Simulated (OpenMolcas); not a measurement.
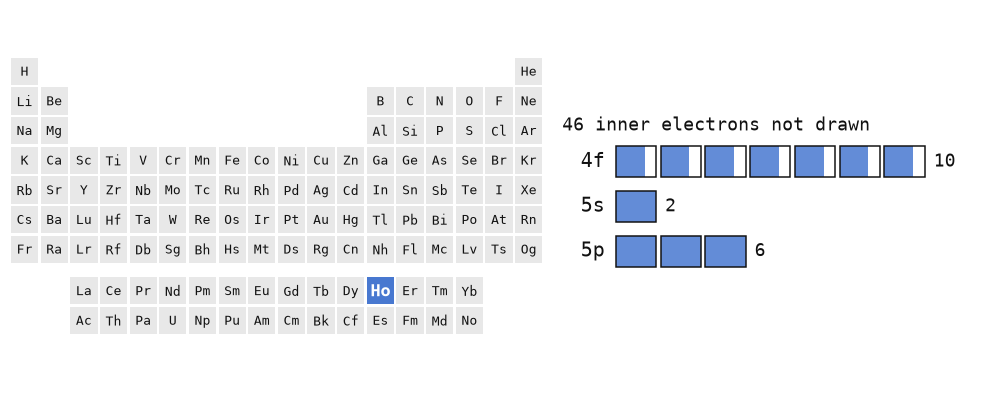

Left, the place of holmium in the periodic table; right, the outer shells of the leading configuration of the lowest level: a box for each of the 2l + 1 orbitals, shaded by the share of the shell that is filled, with the electron count at the right.

**Multiconfigurational calculation for Ho³⁺ (part 1 of 2)**

System: Ho³⁺, among 6 point charges of −1 e at 2.38 Å, tetragonal octahedron (D4h), axial distortion 1.04, whose field is part of the energies.
Method: state-averaged CASSCF, active space 10 electrons in the shell 4f, basis ANO-RCC-VDZP, DKH2 scalar Hamiltonian, spin-orbit coupling by RASSI with atomic mean-field integrals (OpenMolcas).

## Input
```
&GATEWAY
Coord
1

Ho 0.0 0.0 0.0
Basis=ANO-RCC-VDZP
Group=XYZ
NoMove
AngMom=0.0 0.0 0.0
AMFI
XField
3 Angstrom 0
2.380000 0.000000 0.000000 -1.000000
0.000000 2.380000 0.000000 -1.000000
0.000000 0.000000 2.475200 -1.000000
&SEWARD
&RASSCF
FileOrb=start.orb
Symmetry=1
Spin=5
nActEl=10 0 0
Inactive=15 12
Ras2=0 7
CIRoot=35 35 1
SDav=35
CIMx=300
Iter=120 100
PrWF=0.3
OrbListing=Nothing
MaxOrb=0
>>> COPY $Project.JobIph JOB001
&RASSCF
FileOrb=start.orb
Symmetry=1
Spin=3
nActEl=10 0 0
Inactive=15 12
Ras2=0 7
CIRoot=162 162 1
SDav=210
CIMx=300
Iter=120 100
PrWF=0.3
OrbListing=Nothing
MaxOrb=0
CIOnly
>>> COPY $Project.JobIph JOB002
&RASSCF
FileOrb=start.orb
Symmetry=1
Spin=1
nActEl=10 0 0
Inactive=15 12
Ras2=0 7
CIRoot=162 162 1
SDav=196
CIMx=300
Iter=120 100
PrWF=0.3
OrbListing=Nothing
MaxOrb=0
CIOnly
>>> COPY $Project.JobIph JOB003
&RASSI
NrOfJobIphs=3 30 106 31
1 2 3 4 5 6 7 8 9 10 11 12 13 14 15 16 17 18 19 20 21 22 23 24 25 26 27
28 29 30
1 2 3 4 5 6 7 8 9 10 11 12 13 14 15 16 17 18 19 20 21 22 23 24 25 26 27
28 29 30 31 32 33 34 35 36 37 38 39 40 41 42 43 44 45 46 47 48 49 50 51
52 53 54 55 56 57 58 59 60 61 62 63 64 65 66 67 68 69 70 71 72 73 74 75
76 77 78 79 80 81 82 83 84 85 86 87 88 89 90 91 92 93 94 95 96 97 98 99
100 101 102 103 104 105 106
1 2 3 4 5 6 7 8 9 10 11 12 13 14 15 16 17 18 19 20 21 22 23 24 25 26 27
28 29 30 31
IphNames
JOB001
JOB002
JOB003
EJob
SpinOrbit
DIPRint=1.0
SOCoupling=1000.0
Subsets=2
Property=9
'ANGMOM' 1 'ANGMOM' 2 'ANGMOM' 3 'MLTPL  1' 1 'MLTPL  1' 2 'MLTPL  1' 3
'AMFI' 1 'AMFI' 2 'AMFI' 3
SOProperty=3
'ANGMOM' 1 'ANGMOM' 2 'ANGMOM' 3
```

The file start.orb holds starting orbitals from an earlier step. A driver script formed the levels outside the program, from RASSI's spin-orbit matrix and the active-space energies, averaged over the components of each term or state.

Hardware: 1 CPU thread, shared host.

Run as:
```bash
OMP_NUM_THREADS=1 MOLCAS_MEM=2252 MOLCAS_PROJECT=a pymolcas a.inp > a.log  # once for each step of the input, in one work folder
```

## The program's output (extracts)
```
--- SEWARD ---
Basis set label: HO.ANO-RCC...7S6P4D2F1G.

      Electronic valence basis set:
      ------------------
      Associated Effective Charge  67.000000 au
      Associated Actual Charge     67.000000 au
      Nuclear Model: Point charge

      Shell  nPrim  nBasis  Cartesian Spherical Contaminant
         s      25       7        X
         p      22       6        X
         d      15       4                 X
         f      11       2                 X
         g       4       1                 X
                  Relativistic Douglas-Kroll-Hess integrals:
                    - DKH order of Hamiltonian: 2
                    - DKH order of Properties : 0
                  Atomic mean-field integrals
--- RASSCF ---
Wave function specifications:
      -----------------------------

      Number of closed shell electrons          54
      Number of electrons in active shells      10
      Max number of holes in RAS1 space          0
      Max nr of electrons in RAS3 space          0
      Number of inactive orbitals               27
      Number of active orbitals                  7
      Number of secondary orbitals              34
      Spin quantum number                      2.0
      State symmetry                             1
Orbital specifications:
      -----------------------

      Symmetry species                           1   2
                                                ag  au
      Frozen orbitals                            0   0
      Inactive orbitals                         15  12
      Active orbitals                            0   7
      RAS1 orbitals                              0   0
      RAS2 orbitals                              0   7
      RAS3 orbitals                              0   0
      Secondary orbitals                        21  13
      Deleted orbitals                           0   0
      Number of basis functions                 36  32
      Number of CSFs                            35
      Number of root(s) required                35
      Iter CI   SX   CI       RASSCF       Energy    max ROT     max BLB   max BLB  Level Ln srch  Step   QN
          iter iter root      energy       change     param      element    value   shift minimum  type update
 Nr of preliminary CI iterations:   1
      Total energies have been shifted. Add               -12000.00 au
        1   1    8    0  -607.29020583    0.00E+00  -6.73E-02   19  32 2  3.17E-01*  0.00   0.00    SX    NO
        2   1    8    0  -607.33215354   -4.19E-02*  7.26E-02   14  27 2 -3.03E-01*  0.00   0.00    SX    NO
        3   1    8    0  -607.32200512    1.01E-02* -7.10E-02   16  29 2  3.28E-01*  0.00   0.00    SX    NO
        4   1    8    0  -607.33203844   -1.00E-02*  7.16E-02   14  27 2 -2.99E-01*  0.00   0.00    SX    NO
        5   1    8    0  -607.32075220    1.13E-02*  2.23E-02   14  27 2  3.31E-01*  0.00   0.49    LS   YES
        6   1    8    0  -607.41659184   -9.58E-02* -2.57E-02   14  27 2  1.28E-01*  0.00   1.64    SX   YES
        7   1    8    0  -607.42314318   -6.55E-03*  2.10E-02   14  27 2 -9.70E-02*  0.00   0.56    SX   YES
        8   1    7    0  -607.42557526   -2.43E-03* -1.85E-02   14  27 2  8.67E-02*  0.00   0.53    SX   YES
        9   1    8    0  -607.42733352   -1.76E-03*  1.67E-02   14  27 2 -7.52E-02*  0.00   0.53    SX   YES
       10   1    7    0  -607.42817390   -8.40E-04* -1.55E-02   14  27 2  7.09E-02*  0.00   0.52    SX   YES
        ...
       26   1    7    0  -607.43108715    7.40E-06* -7.67E-03   14  27 2  4.76E-02*  0.00   0.50    SX   YES
       27   1    7    0  -607.43307390   -1.99E-03*  2.26E-03   14  27 2 -1.98E-02*  0.00   0.70    QN   YES
       28   1    5    0  -607.43349523   -4.21E-04* -1.13E-05   12  25 2  7.33E-05   0.00   1.00    QN   YES
       29   1    4    0  -607.43349523   -4.87E-09  -1.48E-06   12  25 2  7.14E-06   0.00   1.11    QN   YES
      Convergence after 29 iterations
       30   1    4    0  -607.43349523   -7.28E-11  -1.48E-06   16  22 2 -3.45E-07   0.00   1.11    QN   YES
      Natural orbitals and occupation numbers for root  1
      sym 2:   1.235130   1.175502   1.790597   1.209404   1.790597   1.589368   1.209403
      Natural orbitals and occupation numbers for root  2
      sym 2:   1.304162   1.730143   1.754529   1.186786   1.186786   1.533432   1.304162
      Natural orbitals and occupation numbers for root  3
      sym 2:   1.521940   1.449651   1.544828   1.548612   1.477633   1.455015   1.002322
::    RASSCF root number  1 Total energy: -12607.51487080
::    RASSCF root number  2 Total energy: -12607.51486877
::    RASSCF root number  3 Total energy: -12607.51486844
::    RASSCF root number  4 Total energy: -12607.51486844
::    RASSCF root number  5 Total energy: -12607.51454421
::    RASSCF root number  6 Total energy: -12607.51453904
::    RASSCF root number  7 Total energy: -12607.51432259
::    RASSCF root number  8 Total energy: -12607.51427693
::    RASSCF root number  9 Total energy: -12607.51427693
::    RASSCF root number 10 Total energy: -12607.51420900
::    RASSCF root number 11 Total energy: -12607.51418250
::    RASSCF root number 12 Total energy: -12607.51418250
::    RASSCF root number 13 Total energy: -12607.51414546
::    RASSCF root number 14 Total energy: -12607.43395643
::    RASSCF root number 15 Total energy: -12607.43395643
::    RASSCF root number 16 Total energy: -12607.43352754
::    RASSCF root number 17 Total energy: -12607.43350875
::    RASSCF root number 18 Total energy: -12607.43342047
::    RASSCF root number 19 Total energy: -12607.43331219
::    RASSCF root number 20 Total energy: -12607.43331219
::    RASSCF root number 21 Total energy: -12607.43302846
::    RASSCF root number 22 Total energy: -12607.38793081
::    RASSCF root number 23 Total energy: -12607.38793081
::    RASSCF root number 24 Total energy: -12607.38789447
::    RASSCF root number 25 Total energy: -12607.38723750
::    RASSCF root number 26 Total energy: -12607.38711943
::    RASSCF root number 27 Total energy: -12607.38687591
::    RASSCF root number 28 Total energy: -12607.38680707
::    RASSCF root number 29 Total energy: -12607.38680707
::    RASSCF root number 30 Total energy: -12607.38633775
--- RASSCF ---
Wave function specifications:
      -----------------------------

      Number of closed shell electrons          54
      Number of electrons in active shells      10
      Max number of holes in RAS1 space          0
      Max nr of electrons in RAS3 space          0
      Number of inactive orbitals               27
      Number of active orbitals                  7
      Number of secondary orbitals              34
      Spin quantum number                      1.0
      State symmetry                             1
Orbital specifications:
      -----------------------

      Symmetry species                           1   2
                                                ag  au
      Frozen orbitals                            0   0
      Inactive orbitals                         15  12
      Active orbitals                            0   7
      RAS1 orbitals                              0   0
      RAS2 orbitals                              0   7
      RAS3 orbitals                              0   0
      Secondary orbitals                        21  13
      Deleted orbitals                           0   0
      Number of basis functions                 36  32
      Number of CSFs                           210
      Number of root(s) required               162
      Iter CI   SX   CI       RASSCF       Energy    max ROT     max BLB   max BLB  Level Ln srch  Step   QN
          iter iter root      energy       change     param      element    value   shift minimum  type update
 Nr of preliminary CI iterations:   1
        1   1    0    0-12607.32347247    0.00E+00   0.00E+00   19  32 2 -9.36E-03*  0.00   0.00    SX    NO
      Natural orbitals and occupation numbers for root  1
      sym 2:   1.395747   1.424651   1.466536   1.430302   1.466533   1.420478   1.395752
      Natural orbitals and occupation numbers for root  2
      sym 2:   1.395752   1.424651   1.466533   1.430302   1.466536   1.420478   1.395747
      Natural orbitals and occupation numbers for root  3
      sym 2:   1.444421   1.444086   1.412684   1.418051   1.418288   1.418051   1.444421
::    RASSCF root number  1 Total energy: -12607.41811261
::    RASSCF root number  2 Total energy: -12607.41811261
::    RASSCF root number  3 Total energy: -12607.41805806
::    RASSCF root number  4 Total energy: -12607.41805787
::    RASSCF root number  5 Total energy: -12607.41805787
::    RASSCF root number  6 Total energy: -12607.41805776
::    RASSCF root number  7 Total energy: -12607.41802975
::    RASSCF root number  8 Total energy: -12607.41802894
::    RASSCF root number  9 Total energy: -12607.41799975
::    RASSCF root number 10 Total energy: -12607.41799975
::    RASSCF root number 11 Total energy: -12607.41799489
::    RASSCF root number 12 Total energy: -12607.41798357
::    RASSCF root number 13 Total energy: -12607.41798083
::    RASSCF root number 14 Total energy: -12607.41798083
::    RASSCF root number 15 Total energy: -12607.41797734
::    RASSCF root number 16 Total energy: -12607.39153293
::    RASSCF root number 17 Total energy: -12607.39148627
::    RASSCF root number 18 Total energy: -12607.39148627
::    RASSCF root number 19 Total energy: -12607.39141612
::    RASSCF root number 20 Total energy: -12607.39113347
::    RASSCF root number 21 Total energy: -12607.39113347
::    RASSCF root number 22 Total energy: -12607.39101501
::    RASSCF root number 23 Total energy: -12607.39088895
::    RASSCF root number 24 Total energy: -12607.39088895
::    RASSCF root number 25 Total energy: -12607.39085272
::    RASSCF root number 26 Total energy: -12607.39078962
::    RASSCF root number 27 Total energy: -12607.38106990
::    RASSCF root number 28 Total energy: -12607.38105572
::    RASSCF root number 29 Total energy: -12607.38105572
::    RASSCF root number 30 Total energy: -12607.38102047
--- RASSCF ---
Wave function specifications:
      -----------------------------

      Number of closed shell electrons          54
      Number of electrons in active shells      10
      Max number of holes in RAS1 space          0
      Max nr of electrons in RAS3 space          0
      Number of inactive orbitals               27
      Number of active orbitals                  7
      Number of secondary orbitals              34
      Spin quantum number                      0.0
      State symmetry                             1
Orbital specifications:
      -----------------------

      Symmetry species                           1   2
                                                ag  au
      Frozen orbitals                            0   0
      Inactive orbitals                         15  12
      Active orbitals                            0   7
      RAS1 orbitals                              0   0
      RAS2 orbitals                              0   7
      RAS3 orbitals                              0   0
      Secondary orbitals                        21  13
      Deleted orbitals                           0   0
      Number of basis functions                 36  32
      Number of CSFs                           196
      Number of root(s) required               162
      Iter CI   SX   CI       RASSCF       Energy    max ROT     max BLB   max BLB  Level Ln srch  Step   QN
          iter iter root      energy       change     param      element    value   shift minimum  type update
 Nr of preliminary CI iterations:   1
        1   1    0    0-12607.24187572    0.00E+00   0.00E+00   19  32 2 -1.58E-02*  0.00   0.00    SX    NO
      Natural orbitals and occupation numbers for root  1
      sym 2:   1.259694   1.113522   1.809851   1.319356   1.808442   1.372963   1.316173
      Natural orbitals and occupation numbers for root  2
      sym 2:   1.259694   1.113522   1.808442   1.316173   1.809851   1.372963   1.319356
      Natural orbitals and occupation numbers for root  3
      sym 2:   1.207353   1.432394   1.858390   1.563579   1.365466   1.365466   1.207353
::    RASSCF root number  1 Total energy: -12607.35928181
::    RASSCF root number  2 Total energy: -12607.35928181
::    RASSCF root number  3 Total energy: -12607.35927991
::    RASSCF root number  4 Total energy: -12607.35927924
::    RASSCF root number  5 Total energy: -12607.35921772
::    RASSCF root number  6 Total energy: -12607.35921761
::    RASSCF root number  7 Total energy: -12607.35912471
::    RASSCF root number  8 Total energy: -12607.35912471
::    RASSCF root number  9 Total energy: -12607.35905421
::    RASSCF root number 10 Total energy: -12607.35901303
::    RASSCF root number 11 Total energy: -12607.35898980
::    RASSCF root number 12 Total energy: -12607.35898980
::    RASSCF root number 13 Total energy: -12607.35898157
::    RASSCF root number 14 Total energy: -12607.35880069
::    RASSCF root number 15 Total energy: -12607.35878871
::    RASSCF root number 16 Total energy: -12607.35878871
::    RASSCF root number 17 Total energy: -12607.35877800
::    RASSCF root number 18 Total energy: -12607.34171033
::    RASSCF root number 19 Total energy: -12607.34171033
::    RASSCF root number 20 Total energy: -12607.34168599
::    RASSCF root number 21 Total energy: -12607.34118310
::    RASSCF root number 22 Total energy: -12607.34108009
::    RASSCF root number 23 Total energy: -12607.32872261
::    RASSCF root number 24 Total energy: -12607.32842453
::    RASSCF root number 25 Total energy: -12607.32842453
::    RASSCF root number 26 Total energy: -12607.32810156
::    RASSCF root number 27 Total energy: -12607.32796361
::    RASSCF root number 28 Total energy: -12607.32779006
::    RASSCF root number 29 Total energy: -12607.32735805
::    RASSCF root number 30 Total energy: -12607.32723659
```

(Continued in part 2.) Outcome of the run: converged.

Run time: the OpenMolcas run behind this took 71 s on one thread (processor not recorded).
